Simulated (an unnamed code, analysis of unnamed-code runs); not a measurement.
**A hop of H in NbPO5 (P4/nmm), charge +1**

Wanted: path and barrier of a jump of H in NbPO5 (P4/nmm) at charge +1. The case: H turning about O, in a cell of 28 host atoms with 1 H put in.

Method: plane-wave PAW DFT, PBEsol; nudged elastic band between two relaxed defect structures at fixed charge in a uniform background, in the unnamed code.

## (1) The structure

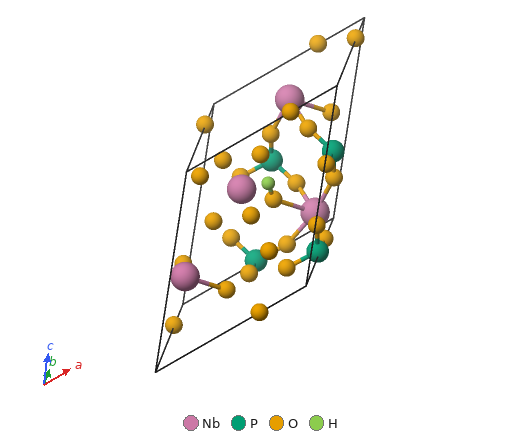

The cell as given, slightly off an axis (niobium pink, phosphorus teal, oxygen orange, hydrogen green). Bonds to atoms that aren't drawn are left out. Some periodic images of atoms are drawn too.

The cell holds 29 atoms: 4 Nb, 4 P, 20 O and 1 H. Its edges and angles: a = 7.627 Å, b = 7.627 Å, c = 9.119 Å, α = 53.3°, β = 53.3°, γ = 73.4°. It derives from NbPO5 (space group P4/nmm). Nearest the centre at fractional (0.765, 0.265, 0.735): H29 at 0.69 Å, O14 at 0.75 Å, Nb4 at 1.02 Å, O11 at 2.34 Å, O19 at 2.34 Å, O18 at 2.34 Å, O10 at 2.34 Å, Nb3 at 3.05 Å. The cell carries charge +1.

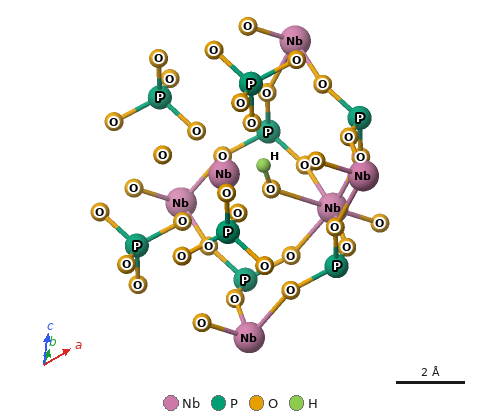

The atoms within 5 Å of the centre. Bonds to atoms that aren't drawn are left out.

The cell's shortest repeat is 7.6 Å.

## (2) Relaxation of the start point, charge +1

The ends come first: from an unrelaxed start the top is counted from too high an energy, and the barrier comes out too low. Small random displacements break the symmetry of the ideal sites, so that the defect can distort if it gains by it. The charge of +1 is set by the electron count, and a uniform background keeps the cell neutral.

Input file qp1.start/input.yaml:

```yaml
crystal:
  lattice:
    - [0.0, 6.44834403, 4.0730392]
    - [6.44834403, 0.0, 4.0730392]
    - [6.44834403, 6.44834403, 0.0]
  atoms:
    - { symbol: Nb, position: [0.36070695, 0.86070695, 0.63929305] }
    - { symbol: Nb, position: [0.86070695, 0.36070695, 0.13929305] }
    - { symbol: Nb, position: [0.13929305, 0.63929305, 0.36070695] }
    - { symbol: Nb, position: [0.63929305, 0.13929305, 0.86070695] }
    - { symbol: P, position: [0.25, 0.25, 0.75] }
    - { symbol: P, position: [0.75, 0.75, 0.25] }
    - { symbol: P, position: [0.25, 0.25, 0.25] }
    - { symbol: P, position: [0.75, 0.75, 0.75] }
    - { symbol: O, position: [0.26061048, 0.45569416, 0.54430584] }
    - { symbol: O, position: [0.76061048, 0.95569416, 0.04430584] }
    - { symbol: O, position: [0.45569416, 0.26061048, 0.73938952] }
    - { symbol: O, position: [0.95569416, 0.76061048, 0.23938952] }
    - { symbol: O, position: [0.35644939, 0.85644939, 0.14355061] }
    - { symbol: O, position: [0.85644939, 0.35644939, 0.64355061] }
    - { symbol: O, position: [0.14355061, 0.64355061, 0.85644939] }
    - { symbol: O, position: [0.64355061, 0.14355061, 0.35644939] }
    - { symbol: O, position: [0.26061048, 0.45569416, 0.23938952] }
    - { symbol: O, position: [0.76061048, 0.95569416, 0.73938952] }
    - { symbol: O, position: [0.45569416, 0.26061048, 0.04430584] }
    - { symbol: O, position: [0.95569416, 0.76061048, 0.54430584] }
    - { symbol: O, position: [0.04430584, 0.23938952, 0.95569416] }
    - { symbol: O, position: [0.54430584, 0.73938952, 0.45569416] }
    - { symbol: O, position: [0.04430584, 0.23938952, 0.26061048] }
    - { symbol: O, position: [0.54430584, 0.73938952, 0.76061048] }
    - { symbol: O, position: [0.23938952, 0.04430584, 0.45569416] }
    - { symbol: O, position: [0.73938952, 0.54430584, 0.95569416] }
    - { symbol: O, position: [0.23938952, 0.04430584, 0.76061048] }
    - { symbol: O, position: [0.73938952, 0.54430584, 0.26061048] }
    - { symbol: H, position: [0.817966, 0.211169, 0.788831] }
total_charge: 1
basis:
  ecutwfc: 420
  xc_grid: 2
hamiltonian:
  xc: pbesol
kpoints:
  mp_grid: { grid: [1, 1, 1] }
scf:
  occupations: { method: fixed }
  max_iter: 100
output:
  forces: true
relax:
  f_tol: 0.015
  max_steps: 70
  random_displacement: { amplitude: 0.03, seed: 167 }
```

Run with:

```
$ dft run input.yaml --threads 4 --pin off --max-ram 7536MiB --backend cpu --events-out ev --progress --plain --runs-dir out
```

Numbers of over 12 decimals in the logs are rounded to 6 here.

What it wrote:

```text
[... repeated set-up lines and file paths are left out, and long positions are rounded to six places ...]
The last accepted step is kept in <dir> (removed where the run ends without a failure and the disk answers)
Engine: dft, x86_64-unknown-linux-gnu
Pseudopotentials: kind: paw
Pseudopotential: Nb, paw, valence charge 13, recommended cutoff 420 eV (normal), Nb.paw
Pseudopotential: P, paw, valence charge 5, recommended cutoff 420 eV (normal), P.paw
Pseudopotential: O, paw, valence charge 6, recommended cutoff 420 eV (normal), O.paw
Pseudopotential: H, paw, valence charge 1, recommended cutoff 420 eV (normal), H.paw
Functional definition: PBEsol
  exchange = pbesol_x
  correlation = pbesol_c
Crystal: 29 atoms, lattice volume = 338.723 Å³
Basis set: ecut = 420 eV, 6633 PW (Γ), exchange–correlation on 108×108×128 points (8 copies of the dense FFT grid, shifted against one another)
Bands: 125, of which v1, the nominal top of the filled ones, is band 96 counted from 1 (95 counted from 0)
Symmetry: 1 space group operations
k-points: 1
Non-local potential: Nb, projectors of the file, l = 0: 3, l = 1: 2, l = 2: 2, l = 3: 1
Non-local potential: P, projectors of the file, l = 0: 2, l = 1: 2, l = 2: 2
Non-local potential: O, projectors of the file, l = 0: 2, l = 1: 2, l = 2: 1
Non-local potential: H, projectors of the file, l = 0: 2, l = 1: 1
PAW form: soft (Blöchl's): semilocal exchange-correlation on the pseudo side does not see the compensation charge
PAW frozen core: Nb, regenerated for the run's functional, and the local potential with it (the file was generated under x = pbe(κ = 0.804, μ = 0.219515), c = pbe(β = 0.066725))
PAW frozen core: P, regenerated for the run's functional, and the local potential with it (the file was generated under x = pbe(κ = 0.804, μ = 0.219515), c = pbe(β = 0.066725))
PAW frozen core: O, regenerated for the run's functional, and the local potential with it (the file was generated under x = pbe(κ = 0.804, μ = 0.219515), c = pbe(β = 0.066725))
PAW one-centre angular grid: Nb, 590 points (default); XC on 64 Gauss nodes
PAW one-centre angular grid: P, 110 points (default); XC on 64 Gauss nodes
PAW one-centre angular grid: O, 110 points (default); XC on 64 Gauss nodes
PAW one-centre angular grid: H, 110 points (default); XC on 64 Gauss nodes
Initial density: superposition of atomic densities (neutral atoms scaled as one to the charged cell's electrons: chi_scale 0, normalization atom), corrected by the library's trained network
Initial wavefunctions: pseudopotential atomic-orbital guess
Functional: x = pbesol(κ = 0.804, μ = 0.123457), c = pbesol(β = 0.046)
SCF iter   1: F=—  HF=-32195.273103 eV  |F-HF|=—  |Δ(HF+E_count)|=         —  Δρ=1.62e-2  dr2=9.28e-1  ethr=1.77e-3  ⟨swp⟩=5.0  Hψ=454  notcnv=0  defer=27
preconditioner: auto → Resta (q_TF=auto, 2.482 Å⁻¹)  ε∞=4.5  [insulator: Δε(μ)=2.202 eV  Ē_g=13.616 eV  n_scr=78 (ndim 8)  ℏωp=25.5 eV  f_vac=0.075  ε∞_Penn≈4.5]
SCF iter   2: F=—  HF=-32195.063909 eV  |F-HF|=—  |Δ(HF+E_count)|=   2.09e-1  Δρ=7.14e-3  dr2=1.35e-1  ethr=4.83e-4  ⟨swp⟩=3.0  Hψ=213  notcnv=0  defer=27
SCF iter   3: F=—  HF=-32195.035043 eV  |F-HF|=—  |Δ(HF+E_count)|=   2.89e-2  Δρ=3.54e-3  dr2=3.79e-2  ethr=7.05e-5  ⟨swp⟩=3.0  Hψ=197  notcnv=0  defer=22
automatic band count: iteration 3 solves 120 bands in place of 125: the levels show a gap, and the empty bands left out lie too high to hold charge; the band table lists the bands solved (type scf.n_extra_bands for more)
SCF iter   4: F=—  HF=-32195.025187 eV  |F-HF|=—  |Δ(HF+E_count)|=   9.86e-3  Δρ=1.31e-3  dr2=7.56e-3  ethr=1.97e-5  ⟨swp⟩=3.0  Hψ=207  notcnv=0  defer=22
SCF iter   5: F=—  HF=-32195.023832 eV  |F-HF|=—  |Δ(HF+E_count)|=   1.35e-3  Δρ=7.50e-4  dr2=1.99e-3  ethr=3.94e-6  ⟨swp⟩=3.0  Hψ=169  notcnv=0  defer=22
SCF iter   6: F=—  HF=-32195.023495 eV  |F-HF|=—  |Δ(HF+E_count)|=   3.37e-4  Δρ=2.81e-4  dr2=2.95e-4  ethr=1.04e-6  ⟨swp⟩=2.0  Hψ=205  notcnv=0  defer=22
SCF iter   7: F=—  HF=-32195.023526 eV  |F-HF|=—  |Δ(HF+E_count)|=   3.16e-5  Δρ=1.99e-4  dr2=1.41e-4  ethr=1.54e-7  ⟨swp⟩=3.0  Hψ=182  notcnv=0  defer=22
SCF iter   8: F=—  HF=-32195.023516 eV  |F-HF|=—  |Δ(HF+E_count)|=   1.04e-5  Δρ=5.21e-5  dr2=9.07e-6  ethr=7.35e-8  ⟨swp⟩=3.0  Hψ=177  notcnv=0  defer=22
SCF iter   9: F=-32195.023520 eV  HF=-32195.023520 eV  |F-HF|=5.27e-7  |Δ(HF+E_count)|=   4.25e-6  Δρ=3.12e-5  dr2=3.03e-6  ethr=2.93e-9  ⟨swp⟩=5.0  Hψ=389  notcnv=0
SCF 1 converged in 9 iterations: F = -32195.023520 eV  dr2 = 3.03e-6
  greatest PAW one-centre occupation: 0.998 electrons in one spin orbital (limit 2), on the Nb atom at site 0 (counted from 0), in its partial waves of l = 0
relax step   1: F+E_penalty+E_count = -32195.02351962 eV  Δ(F+E_penalty+E_count) = +0.000e0 eV  max|allowed force component| = 2.011e1 eV/Å  Δτ_max = 0.0000 Å  (9 SCF iters, dr2 threshold 5.63e-6 eV, accepted)
[... the SCF cycles and remarks between the steps are left out from here to the last step ...]
relax step   2: F+E_penalty+E_count = -32199.36555676 eV  Δ(F+E_penalty+E_count) = -4.342e0 eV  max|allowed force component| = 7.281e0 eV/Å  Δτ_max = 0.1927 Å  (8 SCF iters, dr2 threshold 1.00e-4 eV, accepted)
relax step   3: F+E_penalty+E_count = -32200.94576041 eV  Δ(F+E_penalty+E_count) = -1.580e0 eV  max|allowed force component| = 3.207e0 eV/Å  Δτ_max = 0.1948 Å  (7 SCF iters, dr2 threshold 1.00e-4 eV, accepted)
relax step   4: F+E_penalty+E_count = -32201.32240935 eV  Δ(F+E_penalty+E_count) = -3.766e-1 eV  max|allowed force component| = 2.231e0 eV/Å  Δτ_max = 0.2000 Å  (6 SCF iters, dr2 threshold 1.00e-4 eV, accepted)
relax step   5: F+E_penalty+E_count = -32201.70468029 eV  Δ(F+E_penalty+E_count) = -3.823e-1 eV  max|allowed force component| = 1.018e0 eV/Å  Δτ_max = 0.1933 Å  (6 SCF iters, dr2 threshold 1.00e-4 eV, accepted)
relax step   6: F+E_penalty+E_count = -32201.85476702 eV  Δ(F+E_penalty+E_count) = -1.501e-1 eV  max|allowed force component| = 7.979e-1 eV/Å  Δτ_max = 0.1941 Å  (6 SCF iters, dr2 threshold 1.00e-4 eV, accepted)
relax step   7: F+E_penalty+E_count = -32201.90637203 eV  Δ(F+E_penalty+E_count) = -5.161e-2 eV  max|allowed force component| = 3.531e-1 eV/Å  Δτ_max = 0.2000 Å  (6 SCF iters, dr2 threshold 1.00e-4 eV, accepted)
relax step   8: F+E_penalty+E_count = -32201.92802040 eV  Δ(F+E_penalty+E_count) = -2.165e-2 eV  max|allowed force component| = 9.795e-1 eV/Å  Δτ_max = 0.1951 Å  (6 SCF iters, dr2 threshold 2.44e-5 eV, accepted)
[...]
relax step  20: F+E_penalty+E_count = -32201.97302085 eV  Δ(F+E_penalty+E_count) = -8.154e-5 eV  max|allowed force component| = 2.881e-2 eV/Å  Δτ_max = 0.0313 Å  (7 SCF iters, accepted)
relax step  21: F+E_penalty+E_count = -32201.97195515 eV  Δ(F+E_penalty+E_count) = +1.066e-3 eV  max|allowed force component| = 1.977e-1 eV/Å  Δτ_max = 0.1268 Å  (8 SCF iters, dr2 threshold 8.30e-7 eV, rejected (line search))
relax step  22: F+E_penalty+E_count = -32201.97425548 eV  Δ(F+E_penalty+E_count) = -1.235e-3 eV  max|allowed force component| = 4.561e-2 eV/Å  Δτ_max = 0.0634 Å  (8 SCF iters, accepted)
relax step  23: F+E_penalty+E_count = -32201.97478837 eV  Δ(F+E_penalty+E_count) = -5.329e-4 eV  max|allowed force component| = 7.572e-2 eV/Å  Δτ_max = 0.0573 Å  (6 SCF iters, dr2 threshold 2.08e-6 eV, accepted)
relax step  24: F+E_penalty+E_count = -32201.97541757 eV  Δ(F+E_penalty+E_count) = -6.292e-4 eV  max|allowed force component| = 8.846e-2 eV/Å  Δτ_max = 0.0213 Å  (5 SCF iters, dr2 threshold 5.73e-6 eV, accepted)
relax step  25: F+E_penalty+E_count = -32201.97711183 eV  Δ(F+E_penalty+E_count) = -1.694e-3 eV  max|allowed force component| = 1.149e-1 eV/Å  Δτ_max = 0.0630 Å  (6 SCF iters, dr2 threshold 7.83e-6 eV, accepted)
relax step  26: F+E_penalty+E_count = -32201.97754720 eV  Δ(F+E_penalty+E_count) = -4.354e-4 eV  max|allowed force component| = 7.720e-2 eV/Å  Δτ_max = 0.0206 Å  (4 SCF iters, dr2 threshold 1.32e-5 eV, accepted)
relax step  27: F+E_penalty+E_count = -32201.97859893 eV  Δ(F+E_penalty+E_count) = -1.052e-3 eV  max|allowed force component| = 2.637e-2 eV/Å  Δτ_max = 0.0214 Å  (5 SCF iters, dr2 threshold 2.69e-6 eV, accepted)
relax step  28: F+E_penalty+E_count = -32201.97874531 eV  Δ(F+E_penalty+E_count) = -1.464e-4 eV  max|allowed force component| = 2.267e-2 eV/Å  Δτ_max = 0.0112 Å  (7 SCF iters, accepted)
SCF iter   1: F=—  HF=-32201.978882 eV  |F-HF|=—  |Δ(HF+E_count)|=         —  Δρ=2.40e-4  dr2=8.59e-5  ethr=4.87e-7  ⟨swp⟩=4.0  Hψ=246  notcnv=0  defer=22
automatic band count: iteration 1 solves 120 bands in place of 125: the levels show a gap, and the empty bands left out lie too high to hold charge; the band table lists the bands solved (type scf.n_extra_bands for more)
SCF iter   2: F=—  HF=-32201.978846 eV  |F-HF|=—  |Δ(HF+E_count)|=   3.59e-5  Δρ=1.31e-4  dr2=2.67e-5  ethr=4.47e-8  ⟨swp⟩=2.0  Hψ=173  notcnv=0  defer=21
SCF iter   3: F=—  HF=-32201.978844 eV  |F-HF|=—  |Δ(HF+E_count)|=   1.75e-6  Δρ=7.51e-5  dr2=1.99e-5  ethr=1.39e-8  ⟨swp⟩=2.0  Hψ=163  notcnv=0  defer=21
SCF iter   4: F=—  HF=-32201.978841 eV  |F-HF|=—  |Δ(HF+E_count)|=   3.22e-6  Δρ=1.38e-5  dr2=5.30e-7  ethr=1.03e-8  ⟨swp⟩=2.0  Hψ=160  notcnv=0  defer=21
SCF iter   5: F=—  HF=-32201.978841 eV  |F-HF|=—  |Δ(HF+E_count)|=   2.73e-8  Δρ=6.85e-6  dr2=1.44e-7  ethr=5.21e-11  ⟨swp⟩=6.0  Hψ=427  notcnv=0
SCF iter   6: F=-32201.978841 eV  HF=-32201.978841 eV  |F-HF|=2.08e-8  |Δ(HF+E_count)|=   2.68e-8  Δρ=3.30e-6  dr2=4.34e-8  ethr=5.21e-11  ⟨swp⟩=5.0  Hψ=374  notcnv=0
SCF 29 converged in 6 iterations: F = -32201.978841 eV  dr2 = 4.34e-8
relax step  29: F+E_penalty+E_count = -32201.97884093 eV  Δ(F+E_penalty+E_count) = -9.561e-5 eV  max|allowed force component| = 1.030e-2 eV/Å  Δτ_max = 0.0042 Å  (6 SCF iters, accepted)
SCF converged after 6 iterations
Free energy (F): -32201.978841 eV
Harris-Foulkes:  -32201.978841 eV  (|F-HF|=2.08e-8)
Internal energy: -32201.978841 eV  (E = F + TS)
E sigma→0 (E₀):  -32201.978841 eV
Fermi energy:    5.652314 eV
--- Per-component energies (eV) ---
  E_band       = -1218.205026
  E_kinetic    = 5403.212509
  E_local      = -12872.238728  (includes V_loc(G=0)·N_el)
  E_nonlocal   = 1553.237143
  E_hartree    = 4419.925436
  E_xc         = -2399.248941
  E_vxc        = -2961.972337  (∫ρ·V_xc dr)
  E_paw        = -17334.952333  (= ΣΔE_a)
  E_vpaw       = -1180.344229  (= ΣTr[D̂ρ^β])
  E_aug_tail   = 0.048472  (compensation charges beyond the density's cutoff)
  E_ewald      = -10973.607378
  E_core_change = 1.644978  (= ΣΔE_core)
  E_smearing   = -0.000000  (= −TS)
  E_closure    = -0.000000  (closes the sum)
  E_deformation_potential = 14.363884  (in the stress; not in F)
  Σ components = -32201.978841   (vs F -32201.978841, Δ=0.00e0)
--- Forces (eV/Å), atoms counted from 1 ---
  atom   1  Nb    -0.00038787     0.00025988     0.00057110
  atom   2  Nb    -0.00064454    -0.00568155    -0.00162273
  atom   3  Nb    -0.00541340    -0.00121435     0.00021906
  atom   4  Nb     0.00375707     0.00034348    -0.00435122
  atom   5  P      0.00075821    -0.01029658    -0.00284626
  atom   6  P      0.00099391     0.00858456    -0.00298260
  atom   7  P     -0.00351591     0.00000512    -0.00147511
  atom   8  P     -0.00182033    -0.00443184    -0.00566423
  atom   9  O     -0.00403373     0.00170072     0.00060635
  atom  10  O     -0.00060733    -0.00464380     0.00331917
  atom  11  O      0.00134682     0.00525166     0.00330145
  atom  12  O      0.00086395    -0.00142158     0.00047455
  atom  13  O     -0.00156991    -0.00026210    -0.00406620
  atom  14  O      0.00086984    -0.00209017     0.00432002
  atom  15  O      0.00111637     0.00005458     0.00185502
  atom  16  O      0.00041108     0.00054200     0.00019657
  atom  17  O      0.00324346    -0.00086907     0.00253093
  atom  18  O      0.00055143    -0.00018572     0.00047925
  atom  19  O     -0.00396832    -0.00002381     0.00228650
  atom  20  O      0.00182733     0.00092281     0.00258891
  atom  21  O      0.00443181     0.00645324    -0.00161430
  atom  22  O      0.00096317    -0.00467934     0.00010647
  atom  23  O      0.00063367     0.00207155    -0.00003510
  atom  24  O     -0.00190123    -0.00053524     0.00176353
  atom  25  O      0.00378881     0.00134409    -0.00031638
  atom  26  O     -0.00100701     0.00624184    -0.00133163
  atom  27  O     -0.00140821     0.00060608     0.00173730
  atom  28  O     -0.00068952    -0.00008334     0.00120237
  atom  29  H      0.00139682     0.00209467    -0.00106756
  max |Σ_I F_I| component: 1.85e-4 eV/Å
--- Relaxed structure (29 steps of the walk, 28 accepted, 0 SCFs on fresh bases) ---
  F+E_penalty+E_count = -32201.97884093 eV   max|allowed force component| = 1.030e-2 eV/Å
  atoms:
    - { symbol: Nb, position: [0.352851, 0.850718, 0.644042] }
    - { symbol: Nb, position: [0.853578, 0.353755, 0.143136] }
    - { symbol: Nb, position: [0.147668, 0.644603, 0.348399] }
    - { symbol: Nb, position: [0.619373, 0.117422, 0.875199] }
    - { symbol: P, position: [0.251442, 0.251547, 0.740417] }
    - { symbol: P, position: [0.745404, 0.739613, 0.255418] }
    - { symbol: P, position: [0.242995, 0.241759, 0.253757] }
    - { symbol: P, position: [0.750765, 0.747831, 0.744716] }
    - { symbol: O, position: [0.276121, 0.452620, 0.524850] }
    - { symbol: O, position: [0.756720, 0.935505, 0.045812] }
    - { symbol: O, position: [0.446419, 0.260087, 0.748056] }
    - { symbol: O, position: [0.947174, 0.754431, 0.251098] }
    - { symbol: O, position: [0.368882, 0.864323, 0.135484] }
    - { symbol: O, position: [0.859565, 0.341822, 0.689604] }
    - { symbol: O, position: [0.139226, 0.634181, 0.859974] }
    - { symbol: O, position: [0.642210, 0.135777, 0.349597] }
    - { symbol: O, position: [0.241787, 0.452937, 0.242617] }
    - { symbol: O, position: [0.752161, 0.961222, 0.730471] }
    - { symbol: O, position: [0.453398, 0.245415, 0.054292] }
    - { symbol: O, position: [0.963255, 0.751088, 0.545592] }
    - { symbol: O, position: [0.035266, 0.254849, 0.932003] }
    - { symbol: O, position: [0.537202, 0.735683, 0.454615] }
    - { symbol: O, position: [0.046672, 0.226868, 0.253491] }
    - { symbol: O, position: [0.550573, 0.734359, 0.750537] }
    - { symbol: O, position: [0.229264, 0.043405, 0.463066] }
    - { symbol: O, position: [0.734710, 0.552243, 0.956361] }
    - { symbol: O, position: [0.248097, 0.039667, 0.758859] }
    - { symbol: O, position: [0.744070, 0.527381, 0.272151] }
    - { symbol: H, position: [0.888746, 0.332870, 0.786188] }
```

It took 40 s on 4 threads of AMD EPYC 7R13 (Zen 3), shared host; peak memory 0.57 GiB; 2.2 min of CPU time.

(Part 1 of 4 ends here.)

[Logs are printed without paths, hosts, clocks, repeated set-up lines and the standing remarks that a program may print on its own settings, such as how far it seeks lower states.]

[Hosts, paths, dates, database ids (printed as entryN), source tags and the programs' standing remarks are cut or masked in the printed files.]
